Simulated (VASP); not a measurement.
# EuO: which moments are parallel?

EuO, cubic, space group Fm3̄m (No. 225). Collinear spins, PBE+U in VASP. Red arrows stand for moments up, blue ones for moments down; the arrows' direction in space is only a way to draw them. Other atoms are drawn small. Thin lines mark a cell that repeats in the calculation.

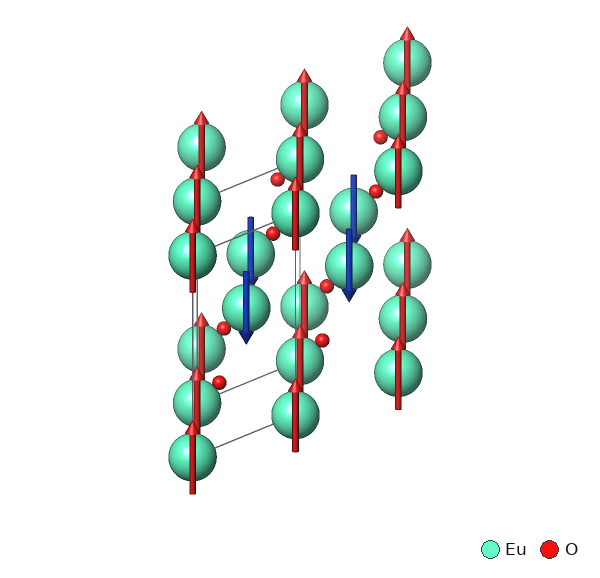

The Eu atoms carry 6.71 μB each, as VASP attributes them to the atoms. Counted once each, as many moments point up as down, so the order is antiferromagnetic; the picture shows some atoms more than once. Seen from any one Eu atom, of the 12 Eu at 3.64 Å, 6 are parallel and 6 antiparallel; all six Eu at 5.14 Å are antiparallel; of the 24 Eu at 6.30 Å, 12 are parallel and 12 antiparallel. One run doesn't tell whether another order has a lower energy.

Cost of the run (VASP, SCF, PBE+U, spin-polarised, EuO, 4 atoms, k-mesh 10×10×5, cutoff 480 eV): 76 s of wall time on 4 MPI ranks of Intel Xeon 6975P-C (Granite Rapids), shared host.
